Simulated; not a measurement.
# The crystal structure of La₃Al

La₃Al, hexagonal, space group P6₃/mmc (No. 194), a = 7.082 Å and c = 5.372 Å. This is the relaxed structure, by PBEsol.

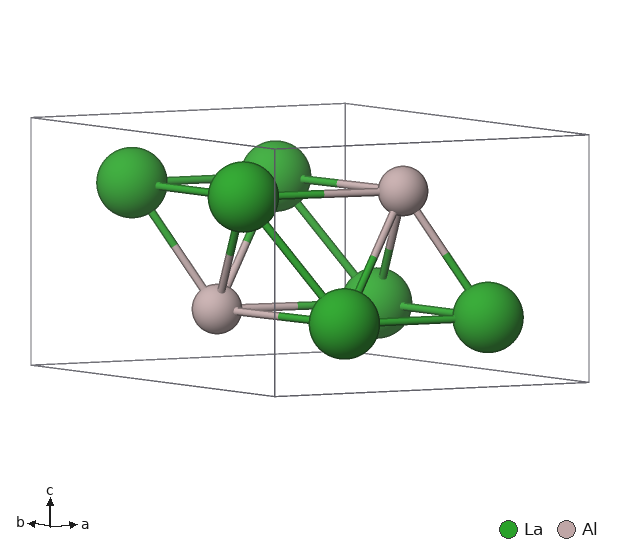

The frame is the conventional cell.

Around each La lie six La, at the corners of a distorted trigonal prism, two at 3.24 Å and four at 3.48 Å. Each Al has twelve La neighbours, six at 3.27 Å and six at 3.55 Å, at the corners of a distorted anticuboctahedron.

The conventional cell holds 2 formula units in 233.3 Å³, which makes a density of 6.31 g/cm³. Whether La₃Al takes this structure at room conditions isn't tested here.

The run (cell relaxation, PBEsol, La3Al, 8 atoms, k-mesh 6×6×7, cutoff 420 eV) took 28 s on 4 threads of Arm Neoverse V1, shared host.
